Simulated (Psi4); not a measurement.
**SVWN5/def2-TZVPPD run of BrCl (bromine chloride)**

Aim: the vertical electron affinity of BrCl (bromine chloride) at SVWN5/def2-TZVPPD, from 2 runs. 

The results are computed with Psi4 1.11.

1 further run of the same task is left out (it didn't finish).

**The experiment to reproduce.**

From NIST CCCBDB, for the gas: dipole moment 0.52 D.

The runs below are set against these values where they give the same quantity.

## Step 1: Starting point

The species is BrCl (2 atoms), meant as a singlet with charge 0. As SMILES, `ClBr`. The bond length is the measured one.

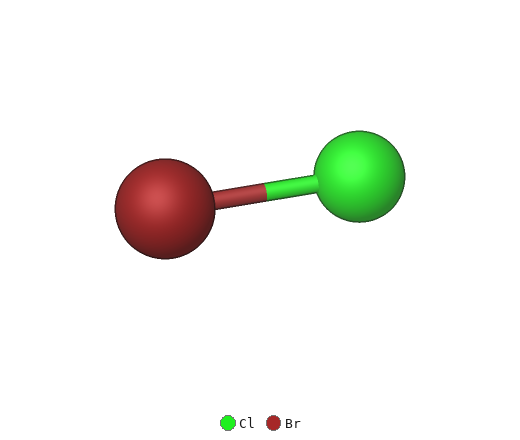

Viewed from a chosen angle; chlorine green, bromine red.

## Step 2: Energy and gradient at SVWN5/def2-TZVPPD

Input file input.in:

```
memory 1600 mb

molecule {
  0 1
  Cl     0.000000     0.000000     0.000000
  Br     0.000000     0.000000     2.136065
  units angstrom
  symmetry c1
}

set basis def2-TZVPPD
set puream true
set e_convergence 1e-09
set d_convergence 1e-08
set scf_type pk
set dft_radial_points 99
set dft_spherical_points 590

result, w = gradient('scf', dft_functional={"name": "SVWN5", "x_functionals": {"LDA_X": {}}, "c_functionals": {"LDA_C_VWN": {}}}, return_wfn=True)
```

Run with:

```bash
psi4 -i input.in -o input.out -n 1
```

input.out:

```text
[...]
  Running in c1 symmetry.
[...]
  Nuclear repulsion =  147.402087646513593
[...]
  Multiplicity = 1
[...]
  Nalpha       = 26
  Nbeta        = 26
[...]
    Number of basis functions: 108
[...]
   @RKS iter   1: -3028.97591051101972   -1.09470e+00   1.47799e-02 ADIIS/DIIS
[...]
   @RKS iter  11: -3029.32505838968154   -1.36424e-12   2.63457e-09 DIIS
[...]
    Orbital Energies [Eh]
    ---------------------
    Doubly Occupied:
       1A   -480.257680     2A   -100.345832     3A    -61.786276
       4A    -55.764461     5A    -55.757601     6A    -55.757601
       7A     -9.180085     8A     -8.431047     9A     -7.042922
      10A     -7.027365    11A     -7.027365    12A     -6.334440
      13A     -6.314923    14A     -6.314923    15A     -2.556182
      16A     -2.551171    17A     -2.551171    18A     -2.536876
      19A     -2.536876    20A     -0.830744    21A     -0.692977
      22A     -0.426933    23A     -0.353517    24A     -0.353517
      25A     -0.264402    26A     -0.264402
[...]
  @RKS Final Energy: -3029.32505838968154
   => Energetics <=
    Nuclear Repulsion Energy =            147.4020876465135927
    One-Electron Energy =               -4509.5765092502952029
    Two-Electron Energy =                1447.2970985846611711
    DFT Exchange-Correlation Energy =    -114.4477353705614746
    Empirical Dispersion Energy =           0.0000000000000000
    VV10 Nonlocal Energy =                  0.0000000000000000
    Total Energy =                      -3029.3250583896815442
[...]
 Multipole Moments:
 ------------------------------------------------------------------------------------
     Multipole            Electronic (a.u.)      Nuclear  (a.u.)        Total (a.u.)
 ------------------------------------------------------------------------------------
 L = 1.  Multiply by 2.5417464519 to convert [e a0] to [Debye]
 Dipole X            :          0.0000000            0.0000000            0.0000000
 Dipole Y            :          0.0000000            0.0000000            0.0000000
 Dipole Z            :          4.3399501           -4.1717849            0.1681652
 Magnitude           :                                                    0.1681652
[...]
  -Total Gradient:
     Atom            X                  Y                   Z
    ------   -----------------  -----------------  -----------------
       1        0.000000000000     0.000000000000    -0.002566889733
       2       -0.000000000000     0.000000000001     0.002558162891
[...]
```

Wall time 16 s (1 thread of Intel Xeon Platinum 8259CL at 2.50GHz (Skylake/Cascade Lake), shared host); peak memory 0.58 GiB.

## Step 3: The doublet anion

Input file calc.dat:

```
memory 1600 MB

molecule {
  -1 2
  Cl     0.000000     0.000000     0.000000
  Br     0.000000     0.000000     2.136065
  symmetry c1
  no_reorient
  no_com
}

set {
  basis def2-TZVPPD
  reference uks
  puream true
  e_convergence 1e-09
  d_convergence 1e-08
  scf_type pk
  dft_radial_points 99
  dft_spherical_points 590
  maxiter 200
}

E, wfn = gradient("scf", dft_functional={"name": "SVWN5", "x_functionals": {"LDA_X": {}}, "c_functionals": {"LDA_C_VWN": {}}}, return_wfn=True)
oeprop(wfn, "QUADRUPOLE", "DIPOLE", "WIBERG_LOWDIN_INDICES", title="SCF")
```

Run with:

```bash
psi4 -i calc.dat -o calc.out -n 1
```

calc.out:

```text
[...]
  Running in c1 symmetry.
[...]
  Nuclear repulsion =  147.402087646513593
[...]
  Multiplicity = 2
[...]
  Nalpha       = 27
  Nbeta        = 26
[...]
    Number of basis functions: 108
[...]
   @UKS iter   1: -3028.86402393169692   -9.82814e-01   1.59004e-02 DIIS/ADIIS
[...]
   @UKS iter  12: -3029.37460893112302   -7.73070e-12   6.20098e-09 DIIS
[...]
   @S^2 Observed:                7.505703495E-01
[...]
    Orbital Energies [Eh]
    ---------------------
    Alpha Occupied:
       1A   -479.991257     2A   -100.076217     3A    -61.521221
       4A    -55.497487     5A    -55.493384     6A    -55.493384
       7A     -8.914323     8A     -8.167771     9A     -6.773570
      10A     -6.763373    11A     -6.763373    12A     -6.066231
      13A     -6.054421    14A     -6.054421    15A     -2.289923
      16A     -2.286743    17A     -2.286743    18A     -2.277930
      19A     -2.277930    20A     -0.583465    21A     -0.449889
      22A     -0.182996    23A     -0.120635    24A     -0.120635
      25A     -0.032733    26A     -0.032733    27A      0.058314
    Alpha Virtual:
[...]
  @UKS Final Energy: -3029.37460893112302
   => Energetics <=
    Nuclear Repulsion Energy =            147.4020876465135927
    One-Electron Energy =               -4523.0350536564774302
    Two-Electron Energy =                1460.9781019297390685
    DFT Exchange-Correlation Energy =    -114.7197448508983086
    Empirical Dispersion Energy =           0.0000000000000000
    VV10 Nonlocal Energy =                  0.0000000000000000
    Total Energy =                      -3029.3746089311230207
[...]
  -Total Gradient:
     Atom            X                  Y                   Z
    ------   -----------------  -----------------  -----------------
       1       -0.000000000000     0.000000000001     0.111824212205
       2       -0.000000000002    -0.000000000002    -0.111832640444
[...]
 Multipole Moments:
 ------------------------------------------------------------------------------------
     Multipole            Electronic (a.u.)      Nuclear  (a.u.)        Total (a.u.)
 ------------------------------------------------------------------------------------
 L = 1.  Multiply by 2.5417464519 to convert [e a0] to [Debye]
 Dipole X            :          0.0000000            0.0000000            0.0000000
 Dipole Y            :         -0.0000000            0.0000000           -0.0000000
 Dipole Z            :       -143.5589384          141.2802243           -2.2787142
 Magnitude           :                                                    2.2787142
 L = 2.  Multiply by 1.3450342976 to convert [e a0^2] to [Debye ang]
 Quadrupole XX       :        -27.5451612            0.0000000          -27.5451612
 Quadrupole XY       :          0.0000000            0.0000000            0.0000000
[...]
```

Wall time 20 s (1 thread of Intel Xeon Platinum 8259CL at 2.50GHz (Skylake/Cascade Lake), shared host); peak memory 0.58 GiB.

## Step 4: Outcome

Level: SVWN5/def2-TZVPPD.

```
                                         quantity           value
                       singlet BrCl: total energy  -3029.32506 Eh
                      singlet BrCl: dipole moment          0.43 D
                        singlet BrCl: HOMO energy        -7.19 eV
                        singlet BrCl: LUMO energy        -4.64 eV
                      singlet BrCl: HOMO–LUMO gap         2.56 eV
           singlet BrCl: largest force on an atom      0.132 eV/Å
                      doublet anion: total energy  -3029.37461 Eh
doublet anion: HOMO energy (highest over α and β)         1.59 eV
 doublet anion: LUMO energy (lowest over α and β)         2.14 eV
                              doublet anion: ⟨S²⟩           0.751
          doublet anion: largest force on an atom      5.751 eV/Å
vertical electron affinity (to the doublet anion)        1.348 eV
```

In words: At fixed nuclei the extra electron is bound by 1.35 eV (130 kJ/mol). At SVWN5/def2-TZVPPD: Experiment gives 0.52 D for the dipole moment (NIST CCCBDB), so the computed value is 0.09 D (18 %) too low. The HOMO (doublet anion) lies at positive energy, 1.59 eV, as semi-local functionals often give for anions; only total energies tell whether the electron is bound.
